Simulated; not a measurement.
# CH5FGeSSi: single points with varied inputs, part 2 of 2

Gaussian basis; the settings change from run to run. The steps go on from the part before.

## (7) r2SCAN0/def2-mTZVP

Options: atoms shaken by 0.15 Å, a point charge of 2.00 e beside it, relativity set to scalar.

The input, in.yaml:

```yaml
crystal:
  periodic: [false, false, false]
  atoms:
    - {symbol: F, position_ang: [-2.559161, -0.477969, -0.323147]}
    - {symbol: Si, position_ang: [-0.872136, 0.223361, 0.484529]}
    - {symbol: C, position_ang: [0.043874, -1.556178, -0.000200]}
    - {symbol: S, position_ang: [1.965508, -0.247932, 0.380662]}
    - {symbol: Ge, position_ang: [0.635815, 1.172257, -0.605695]}
    - {symbol: H, position_ang: [-0.544714, 0.178499, 1.780514]}
    - {symbol: H, position_ang: [0.118765, -2.077346, 0.955447]}
    - {symbol: H, position_ang: [0.087117, -1.809206, -1.148588]}
    - {symbol: H, position_ang: [0.860150, 2.672582, -0.282764]}
    - {symbol: H, position_ang: [0.854271, 1.443425, -2.110911]}
basis:
  gaussian: {orbitals: def2-mTZVP, point_charges: [{charge: 2.00, position_ang: [4.683, -0.675, 0.145]}]}
hamiltonian: {xc: {name: r2SCAN0}, pseudopotentials: {relativity: scalar}}
output: {forces: true}
```

Launch:

```console
dft run in.yaml --threads 4 --pin off --events-out ev --progress --plain --max-ram 10444MiB
```

Standard output (excerpt; [...] marks lines left out):

```text
Functional definition: r2SCAN0
  name "r2SCAN0"
  cite "Bursch, Neugebauer, Ehlert & Grimme, J. Chem. Phys. 156, 134105 (2022) doi:10.1063/5.0086040"
  cite "Furness, Kaplan, Ning, Perdew & Sun, J. Phys. Chem. Lett. 11, 8208 (2020) doi:10.1021/acs.jpclett.0c02405"
  cite "Furness, Kaplan, Ning, Perdew & Sun, J. Phys. Chem. Lett. 11, 9248 (2020) doi:10.1021/acs.jpclett.0c03077"
  parent r2scan
[...]
1213 factors; integrals over basis functions are off by at most 1.2e-3 eV
[...]
mean field -79575.06738102 eV, -2924.3297883345 hartree, gradient 4.8e-5 eV, S^2 0.000000; 0 other end points of the search recorded, 0 dependent functions left out
[...]
reference -79575.06739076 eV, -2924.3297886926 hartree; 41, 41 occupied and 92, 92 virtual orbitals, 1213 factors
Total energy: -79575.06739076 eV, -2924.3297886926 hartree
Relativity: scalar
Atom 0 at    -2.559161    -0.477969    -0.323147 Å, force     4.188746     2.303685     2.361639 eV/Å
Atom 1 at    -0.872136     0.223361     0.484529 Å, force    -6.418394    -6.673310    -4.097242 eV/Å
Atom 2 at     0.043874    -1.556178    -0.000200 Å, force     0.456049     3.199020    -0.709257 eV/Å
Atom 3 at     1.965508    -0.247932     0.380662 Å, force     3.364124    -2.310871    -0.464690 eV/Å
Atom 4 at     0.635815     1.172257    -0.605695 Å, force     2.532050     5.500032    -3.756019 eV/Å
Atom 5 at    -0.544714     0.178499     1.780514 Å, force    -0.151934     0.350918     3.580830 eV/Å
Atom 6 at     0.118765    -2.077346     0.955447 Å, force     0.159088    -1.192898    -1.113548 eV/Å
Atom 7 at     0.087117    -1.809206    -1.148588 Å, force     0.068577    -0.349040     2.935509 eV/Å
Atom 8 at     0.860150     2.672582    -0.282764 Å, force     0.284033    -0.499335     0.622498 eV/Å
Atom 9 at     0.854271     1.443425    -2.110911 Å, force    -0.252351    -1.062233     0.255603 eV/Å
Dipole moment:    -1.919691     0.393773    -0.107840 e Å
```

It took 3 s on 4 threads of Intel Xeon Platinum 8488C, shared host.

Largest force 10.125 eV/Å, dipole 9.43 D.

## (8) rPW86-PBE/def2-TZVPP

Set apart from the defaults: unrestricted orbitals, a grid of angular degree 11, rVV10 dispersion.

The input, in.yaml:

```yaml
crystal:
  periodic: [false, false, false]
  atoms:
    - {symbol: F, position_ang: [-2.490891, -0.170893, -0.139072]}
    - {symbol: Si, position_ang: [-1.004236, 0.032128, 0.422613]}
    - {symbol: C, position_ang: [0.186475, -1.392507, 0.179456]}
    - {symbol: S, position_ang: [1.713496, -0.372973, 0.299345]}
    - {symbol: Ge, position_ang: [0.615300, 1.384336, -0.616546]}
    - {symbol: H, position_ang: [-1.109795, 0.374705, 1.861004]}
    - {symbol: H, position_ang: [0.189204, -2.143665, 0.970484]}
    - {symbol: H, position_ang: [0.127273, -1.888495, -0.789734]}
    - {symbol: H, position_ang: [1.093740, 2.722765, -0.035990]}
    - {symbol: H, position_ang: [0.762634, 1.403301, -2.148761]}
basis:
  gaussian: {orbitals: def2-TZVPP, final_grid: {core_spheres: 5, valence_spheres: 4, degree: 11}}
magnetization: {spin_polarized: true, initial_magnetization: 0}
hamiltonian: {xc: {name: rPW86-PBE}, dispersion: rvv10}
output: {forces: true}
```

Launched as before.

Standard output (excerpt; [...] marks lines left out):

```text
Functional definition: rPW86-PBE+rVV10
  name "rPW86-PBE+rVV10"
  cite "Murray, Lee & Langreth, J. Chem. Theory Comput. 5, 2754 (2009) doi:10.1021/ct900365q"
  cite "Perdew, Burke & Ernzerhof, Phys. Rev. Lett. 77, 3865 (1996) doi:10.1103/PhysRevLett.77.3865"
  cite "Vydrov & Van Voorhis, J. Chem. Phys. 133, 244103 (2010) doi:10.1063/1.3521275"
  cite "Sabatini, Gorni & de Gironcoli, Phys. Rev. B 87, 041108(R) (2013) doi:10.1103/PhysRevB.87.041108"
  parent "pbe"
[...]
1561 factors; their error is unknown
[...]
mean field -79109.48154739 eV, -2907.2198245339 hartree, gradient 2.2e-5 eV, S^2 0.000000; 0 other end points of the search recorded, 0 dependent functions left out
[...]
reference -79109.48164344 eV, -2907.2198280637 hartree; 41, 41 occupied and 223, 223 virtual orbitals, 1561 factors
Total energy: -79109.48164344 eV, -2907.2198280637 hartree
Atom 0 at    -2.490891    -0.170893    -0.139072 Å, force    -0.723800    -0.123608    -0.214297 eV/Å
Atom 1 at    -1.004236     0.032128     0.422613 Å, force     0.391406     0.011399     0.202424 eV/Å
Atom 2 at     0.186475    -1.392507     0.179456 Å, force    -0.231079    -0.198257     0.026235 eV/Å
Atom 3 at     1.713496    -0.372973     0.299345 Å, force     0.620163    -0.189306     0.157824 eV/Å
Atom 4 at     0.615300     1.384336    -0.616546 Å, force    -0.123320     0.379909    -0.081828 eV/Å
Atom 5 at    -1.109795     0.374705     1.861004 Å, force    -0.012457     0.071834     0.093316 eV/Å
Atom 6 at     0.189204    -2.143665     0.970484 Å, force    -0.029165    -0.091147     0.071082 eV/Å
Atom 7 at     0.127273    -1.888495    -0.789734 Å, force     0.013767    -0.089031    -0.093478 eV/Å
Atom 8 at     1.093740     2.722765    -0.035990 Å, force     0.052828     0.167850     0.006125 eV/Å
Atom 9 at     0.762634     1.403301    -2.148761 Å, force     0.041658     0.060357    -0.167403 eV/Å
Dipole moment:    -0.026005     0.009433    -0.037514 e Å
```

Wall time 3.9 s (4 threads of Intel Xeon Platinum 8488C, shared host).

Largest force 0.765 eV/Å, dipole 0.22 D, ⟨S²⟩ 0.000.

## (9) r2SCAN50/6-31G*

Edit in.yaml of step 8 so:

```diff
@@ -14,5 +14,3 @@
 basis:
-  gaussian: {orbitals: def2-TZVPP, final_grid: {core_spheres: 5, valence_spheres: 4, degree: 11}}
-magnetization: {spin_polarized: true, initial_magnetization: 0}
-hamiltonian: {xc: {name: rPW86-PBE}, dispersion: rvv10}
-output: {forces: true}
+  gaussian: {orbitals: "6-31G*"}
+hamiltonian: {xc: {name: r2SCAN50}}
```

The command is unchanged.

Standard output (excerpt; [...] marks lines left out):

```text
Functional definition: r2SCAN50
  name "r2SCAN50"
  cite "Bursch, Neugebauer, Ehlert & Grimme, J. Chem. Phys. 156, 134105 (2022) doi:10.1063/5.0086040"
  cite "Furness, Kaplan, Ning, Perdew & Sun, J. Phys. Chem. Lett. 11, 8208 (2020) doi:10.1021/acs.jpclett.0c02405"
  cite "Furness, Kaplan, Ning, Perdew & Sun, J. Phys. Chem. Lett. 11, 9248 (2020) doi:10.1021/acs.jpclett.0c03077"
  parent r2scan
[...]
1073 factors; integrals over basis functions are off by at most 7.9e-4 eV
[...]
mean field -79054.32707813 eV, -2905.1929351738 hartree, gradient 5.5e-5 eV, S^2 0.000000; 0 other end points of the search recorded, 0 dependent functions left out
reference -79054.32708544 eV, -2905.1929354423 hartree; 41, 41 occupied and 72, 72 virtual orbitals, 1073 factors
Total energy: -79054.32708544 eV, -2905.1929354423 hartree
```

Wall time 2.1 s (4 threads of Intel Xeon Platinum 8488C, shared host).

## (10) RPBE/def2-SVPD

Set apart from the defaults: high accuracy, the search for lower states set to light.

Edit in.yaml of step 9 so:

```diff
@@ -14,3 +14,6 @@
 basis:
-  gaussian: {orbitals: "6-31G*"}
-hamiltonian: {xc: {name: r2SCAN50}}
+  gaussian: {orbitals: def2-SVPD}
+hamiltonian: {xc: {name: RPBE}}
+accuracy: high
+scf: {lower_state_search: light}
+output: {forces: true}
```

Launched as before.

Standard output (excerpt; [...] marks lines left out):

```text
Functional definition: RPBE
  name "RPBE"
  cite "Hammer, Hansen & Nørskov, Phys. Rev. B 59, 7413 (1999) doi:10.1103/PhysRevB.59.7413"
  cite "Perdew, Burke & Ernzerhof, Phys. Rev. Lett. 77, 3865 (1996) doi:10.1103/PhysRevLett.77.3865"
[...]
3335 factors; integrals over basis functions are off by at most 4.5e-9 eV
[...]
mean field -79048.38177690 eV, -2904.9744493836 hartree, gradient 7.9e-8 eV, S^2 0.000000; 0 other end points of the search recorded, 0 dependent functions left out
[...]
reference -79048.38178204 eV, -2904.9744495724 hartree; 41, 41 occupied and 131, 131 virtual orbitals, 3335 factors
Total energy: -79048.38178204 eV, -2904.9744495724 hartree
Atom 0 at    -2.490891    -0.170893    -0.139072 Å, force    -2.079162    -0.265311    -0.772874 eV/Å
Atom 1 at    -1.004236     0.032128     0.422613 Å, force     1.339963     0.448634     0.669662 eV/Å
Atom 2 at     0.186475    -1.392507     0.179456 Å, force    -0.060123    -0.145500    -0.028402 eV/Å
Atom 3 at     1.713496    -0.372973     0.299345 Å, force     0.917598    -0.113634     0.284005 eV/Å
Atom 4 at     0.615300     1.384336    -0.616546 Å, force    -0.155262     0.439172    -0.228053 eV/Å
Atom 5 at    -1.109795     0.374705     1.861004 Å, force    -0.033968     0.080662     0.346657 eV/Å
Atom 6 at     0.189204    -2.143665     0.970484 Å, force    -0.008468    -0.406086     0.401091 eV/Å
Atom 7 at     0.127273    -1.888495    -0.789734 Å, force    -0.047679    -0.292541    -0.490956 eV/Å
Atom 8 at     1.093740     2.722765    -0.035990 Å, force     0.099329     0.243164     0.102099 eV/Å
Atom 9 at     0.762634     1.403301    -2.148761 Å, force     0.027772     0.011440    -0.283228 eV/Å
Dipole moment:    -0.027667     0.028698    -0.047491 e Å
```

It took 6.5 s on 4 threads of Intel Xeon Platinum 8488C, shared host; peak memory 0.78 GiB.

Largest force 2.234 eV/Å, dipole 0.30 D.

## (11) The runs in one table

```csv
level,charge,multiplicity,geometry,functions,energy (eV),time
rPW86-PBE/def2-mTZVPP,0,1,shaken,158,-79115.368,9.5 s
wB97M-V/def2-SVP,0,1,relaxed,121,-79046.982,3.4 s
wB97/def2-SVPD,0,3,relaxed,172,-79051.112,25 s
B3LYP/def2-SVP,0,1,relaxed,121,-79564.479,1.6 s
B2PLYP/ANO-RCC-VTZP,0,1,relaxed,241,-79696.424,26 s
r2SCAN0/def2-mTZVP,0,1,"shaken, point charge",133,-79575.067,3 s
rPW86-PBE/def2-TZVPP,0,1,relaxed,264,-79109.482,3.9 s
r2SCAN50/6-31G*,0,1,relaxed,113,-79054.327,2.1 s
RPBE/def2-SVPD,0,1,relaxed,172,-79048.382,6.5 s
```

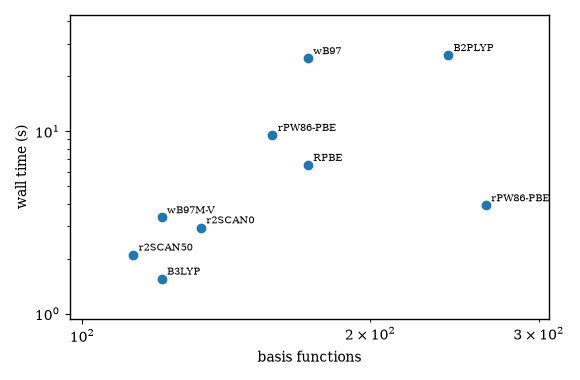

Wall time against the number of basis functions (shared host).

## (12) What came out

The summary covers parts 1 to 2.

| quantity | value |
| --- | --- |
| runs | 9 |
| quickest | B3LYP/def2-SVP, 1.6 s |
| slowest | B2PLYP/ANO-RCC-VTZP, 26 s |
| spread of total energies, same state and geometry | 649.4 eV |
| dipole, same state and geometry | 0.22 to 0.51 D |

**Reading.** Run time spans a factor of 17, from B3LYP/def2-SVP to B2PLYP/ANO-RCC-VTZP. The jobs differ in tasks and options as well as level. Total energies at one charge and spin differ by 649 eV between levels, so only differences within one level mean anything. Some of these runs are scalar-relativistic and others not, which shifts the totals of all-electron atoms past neon by several eV an atom and more; core potentials, where a basis has them, take the core out of the total altogether. At the PBE0-D4/def2-TZVP geometry and in the same state, the sound runs without point charges leave forces up to 2.23 eV/Å (RPBE/def2-SVPD), against 10.8 eV/Å where the atoms were moved.
